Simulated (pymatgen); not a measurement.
# Reading strain from powder lines: CH₄

CH₄ in the cubic space group I4̄3m, with a = 4.958 Å (computed by DFT). Kinematic patterns for X-rays of 0.6887 Å, computed for this cell and for copies with all axes scaled by +0.5 % and +1.0 %.

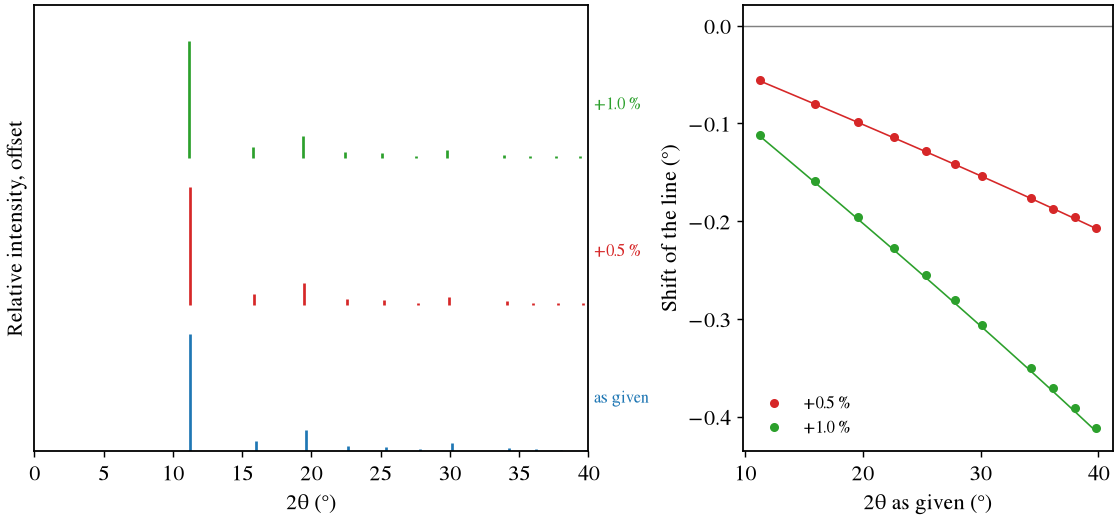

When every axis grows by 1.0 %, (110) at 11.27° moves by −0.11° and (422) at 39.79° by −0.41°. Differentiating Bragg's law gives Δ(2θ) = −2 tan θ · Δd/d (the curves on the right), so the same strain shifts lines at high angles most. That's why lattice constants are best taken from them. The structure is taken as given: this run doesn't tell whether it is the form that the compound takes at room conditions.

Wall times of the underlying runs (pymatgen, X-ray powder pattern, H4C): 3 runs, 1.5 to 1.6 s each, on 1 thread of Arm Neoverse V1, shared host.
